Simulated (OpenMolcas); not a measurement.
## Multiconfigurational calculation for V⁴⁺

V⁴⁺, among 4 point charges of −2 e at 1.9 Å, tetrahedron (Td), whose field is part of the energies. Computed at this level: state-averaged CASSCF, active space 1 electron in the shell 3d, basis ANO-RCC-VDZP, DKH2 scalar Hamiltonian, spin-orbit coupling by RASSI with atomic mean-field integrals (OpenMolcas).

### Input
```
&GATEWAY
Coord
1

V 0.0 0.0 0.0
Basis=ANO-RCC-VDZP
Group=NoSym
NoMove
AngMom=0.0 0.0 0.0
AMFI
XField
4 Angstrom 0
1.096966 1.096966 1.096966 -2.000000
1.096966 -1.096966 -1.096966 -2.000000
-1.096966 1.096966 -1.096966 -2.000000
-1.096966 -1.096966 1.096966 -2.000000
&SEWARD
&RASSCF
FileOrb=start.orb
Symmetry=1
Spin=2
nActEl=1 0 0
Inactive=9
Ras2=5
CIRoot=5 5 1
SDav=5
CIMx=300
Iter=120 100
PrWF=0.3
OrbListing=Nothing
MaxOrb=0
>>> COPY $Project.JobIph JOB001
&RASSI
NrOfJobIphs=1 5
1 2 3 4 5
IphNames
JOB001
EJob
SpinOrbit
DIPRint=1.0
SOCoupling=1000.0
Subsets=2
Property=9
'ANGMOM' 1 'ANGMOM' 2 'ANGMOM' 3 'MLTPL  1' 1 'MLTPL  1' 2 'MLTPL  1' 3
'AMFI' 1 'AMFI' 2 'AMFI' 3
SOProperty=3
'ANGMOM' 1 'ANGMOM' 2 'ANGMOM' 3
```

The file start.orb holds starting orbitals from an earlier step. A driver script formed the levels outside the program, from RASSI's spin-orbit matrix and the active-space energies, averaged over the components of each term or state.

Run as:
```bash
OMP_NUM_THREADS=1 MOLCAS_MEM=1689 MOLCAS_PROJECT=a pymolcas a.inp > a.log  # once for each step of the input, in one work folder
```

### The program's output (extracts)
```
--- SEWARD ---
Basis set label: V.ANO-RCC...5S4P2D1F.

      Electronic valence basis set:
      ------------------
      Associated Effective Charge  23.000000 au
      Associated Actual Charge     23.000000 au
      Nuclear Model: Point charge

      Shell  nPrim  nBasis  Cartesian Spherical Contaminant
         s      21       5        X
         p      15       4        X
         d      10       2                 X
         f       6       1                 X
                  Relativistic Douglas-Kroll-Hess integrals:
                    - DKH order of Hamiltonian: 2
                    - DKH order of Properties : 0
                  Atomic mean-field integrals
--- RASSCF ---
Wave function specifications:
      -----------------------------

      Number of closed shell electrons          18
      Number of electrons in active shells       1
      Max number of holes in RAS1 space          0
      Max nr of electrons in RAS3 space          0
      Number of inactive orbitals                9
      Number of active orbitals                  5
      Number of secondary orbitals              20
      Spin quantum number                      0.5
      State symmetry                             1
Orbital specifications:
      -----------------------

      Symmetry species                           1
                                                 a
      Frozen orbitals                            0
      Inactive orbitals                          9
      Active orbitals                            5
      RAS1 orbitals                              0
      RAS2 orbitals                              5
      RAS3 orbitals                              0
      Secondary orbitals                        20
      Deleted orbitals                           0
      Number of basis functions                 34
      Number of CSFs                             5
      Number of root(s) required                 5
      Iter CI   SX   CI       RASSCF       Energy    max ROT     max BLB   max BLB  Level Ln srch  Step   QN
          iter iter root      energy       change     param      element    value   shift minimum  type update
 Nr of preliminary CI iterations:   1
        1   1    7    0  -953.32847434    0.00E+00  -3.01E-01*   8  21 1 -5.29E-01*  0.21   0.00    SX    NO
        2   1    6    0  -953.59971022   -2.71E-01* -6.83E-03    9  22 1  5.43E-02*  0.34   0.00    SX    NO
        3   1    6    0  -953.60143800   -1.73E-03*  2.80E-03    9  19 1  4.76E-03*  0.34   0.00    SX    NO
        4   1    5    0  -953.60147992   -4.19E-05* -3.45E-04    7  11 1  1.64E-03*  0.34   0.00    SX    NO
        5   1    5    0  -953.60148309   -3.16E-06* -1.90E-04    7  11 1  7.02E-04*  0.34   1.55    LS   YES
        6   1    5    0  -953.60148354   -4.58E-07*  1.08E-04    8  21 1 -3.52E-04*  0.34   1.00    QN   YES
        7   1    4    0  -953.60148365   -1.11E-07*  1.83E-05    9  19 1 -6.85E-05   0.34   1.23    QN   YES
        8   1    3    0  -953.60148366   -7.08E-09   3.17E-06    7  20 1  3.36E-06   0.34   1.00    QN   YES
      Convergence after  8 iterations
        9   1    3    0  -953.60148366   -1.55E-11   3.17E-06    8  21 1  3.61E-07   0.34   1.00    QN   YES
      Natural orbitals and occupation numbers for root  1
      sym 1:   0.000000   0.000000   0.000000   0.000000   1.000000
      Natural orbitals and occupation numbers for root  2
      sym 1:  -0.000000  -0.000000   1.000000   0.000000   0.000000
      Natural orbitals and occupation numbers for root  3
      sym 1:   0.000000   0.000000   0.000000   1.000000   0.000000
::    RASSCF root number  1 Total energy:   -953.60725378
::    RASSCF root number  2 Total energy:   -953.60725378
::    RASSCF root number  3 Total energy:   -953.59763692
::    RASSCF root number  4 Total energy:   -953.59763692
::    RASSCF root number  5 Total energy:   -953.59763692
--- RASSI ---
SPIN-FREE ENERGIES:
  (Shifted by EMIN (a.u.) =       -953.6072537785)

 SF State       Relative EMIN(au)   Rel lowest level(eV)    D:o, cm**(-1)      L_eff

     1             0.0000000000        0.0000000000              0.0000         2.0
     2             0.0000000000        0.0000000000              0.0000         2.0
     3             0.0096168620        0.2616881462           2110.6572         2.0
     4             0.0096168620        0.2616881462           2110.6572         2.0
     5             0.0096168620        0.2616881462           2110.6572         2.0
     Dipole printing threshold changed to   1.00000000E+00

++ Dipole transition strengths (spin-free states):
   -----------------------------------------------
     for osc. strength at least  1.00000000E+00

  ( Max oscillator strength is only    3.1941861366382706E-008 )
--
Eigenvalues of complex Hamiltonian:
   -----------------------------------
  (Shifted by EMIN (a.u.) =       -953.6072537785)

 SO State       Relative EMIN(au)   Rel lowest level(eV)    D:o, cm**(-1)     J-value

     1            -0.0001890372        0.0000000000              0.0000         1.1
     2            -0.0001890372        0.0000000000              0.0000         1.5
     3            -0.0001890372        0.0000000000              0.0000         1.7
     4            -0.0001890372        0.0000000000              0.0000         1.9
     5             0.0092705146        0.2574075177           2076.1316         1.2
     6             0.0092705146        0.2574075177           2076.1316         1.2
     7             0.0092705146        0.2574075177           2076.1316         2.0
     8             0.0092705146        0.2574075177           2076.1316         2.0
     9             0.0106876311        0.2959692202           2387.1527         2.0
    10             0.0106876311        0.2959692202           2387.1527         2.0
Weights of the five most important spin-orbit-free states for each spin-orbit state.

 SO State  Total energy (au)           Spin-free states, spin, and weights
 -------------------------------------------------------------------------------------------------------
    1        -0.000189       2 0.5  0.6666    1 0.5  0.3134    5 0.5  0.0110    4 0.5  0.0073    3 0.5  0.0017
    2        -0.000189       2 0.5  0.8565    1 0.5  0.1235    4 0.5  0.0125    5 0.5  0.0058    3 0.5  0.0017
    3        -0.000189       1 0.5  0.7422    2 0.5  0.2379    3 0.5  0.0106    5 0.5  0.0079    4 0.5  0.0015
    4        -0.000189       1 0.5  0.7809    2 0.5  0.1991    3 0.5  0.0126    4 0.5  0.0054    5 0.5  0.0020
    5         0.009271       5 0.5  0.6443    4 0.5  0.1757    3 0.5  0.1600    2 0.5  0.0111    1 0.5  0.0089
    6         0.009271       5 0.5  0.6443    4 0.5  0.1759    3 0.5  0.1598    2 0.5  0.0111    1 0.5  0.0089
    7         0.009271       3 0.5  0.4935    4 0.5  0.4775    1 0.5  0.0111    5 0.5  0.0090    2 0.5  0.0089
    8         0.009271       3 0.5  0.4934    4 0.5  0.4776    1 0.5  0.0111    5 0.5  0.0090    2 0.5  0.0089
    9         0.010688       3 0.5  0.3333    5 0.5  0.3333    4 0.5  0.3333    2 0.5  0.0000    1 0.5  0.0000
   10         0.010688       4 0.5  0.3333    5 0.5  0.3333    3 0.5  0.3333    1 0.5  0.0000    2 0.5  0.0000
 -------------------------------------------------------------------------------------------------------
```

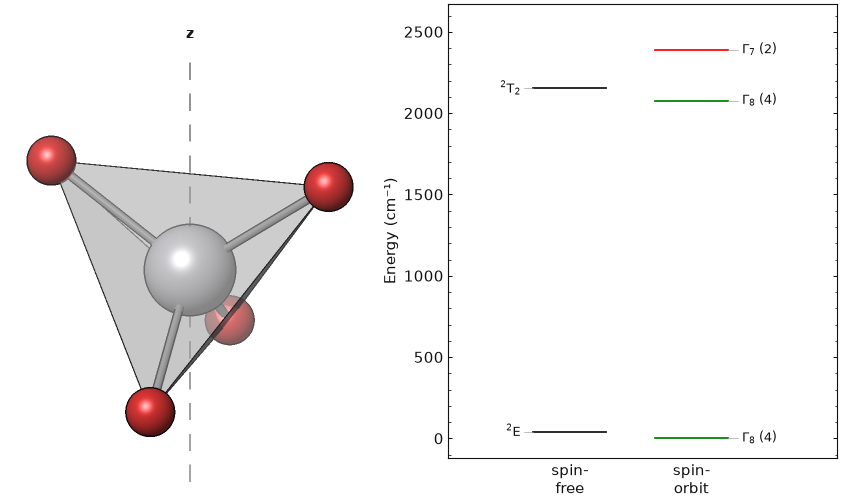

*V⁴⁺ (3d) among 4 point charges of −2 e at 1.9 Å, arranged as: tetrahedron (Td), with its levels. Labels give the representation in O, Td, D4 or D3 as the site allows (double group for half-integer spin) where it could be assigned and, in brackets, the degeneracy; spin-free states, where drawn, share the zero of the spin-orbit levels.*

The ground level is Γ₈, 4-fold degenerate, 100 % from states of spin multiplicity 2. The next level lies at 2,080 cm⁻¹ (Γ₈). The lowest spin-free state is ²E, from the free-ion D term; of the same spin there follows at 2,110 cm⁻¹ (²T₂) above it. A ligand-field fit to the spin-free states gives |10Dq| = 2,110 cm⁻¹.

### Results in brief

- outcome: converged
- energy of the lowest spin-free term: −953.60725 hartree
- energy of the lowest spin-orbit level: −953.60744 hartree
- largest spread among components of a term: 0.0 cm⁻¹
- hardware: 1 thread of Intel Xeon (Sapphire Rapids), 10 GiB of memory available, shared host
- wall time: 1.5 s

### Remarks

To bear in mind: point charges lack covalency, field too small at true ligand charges.
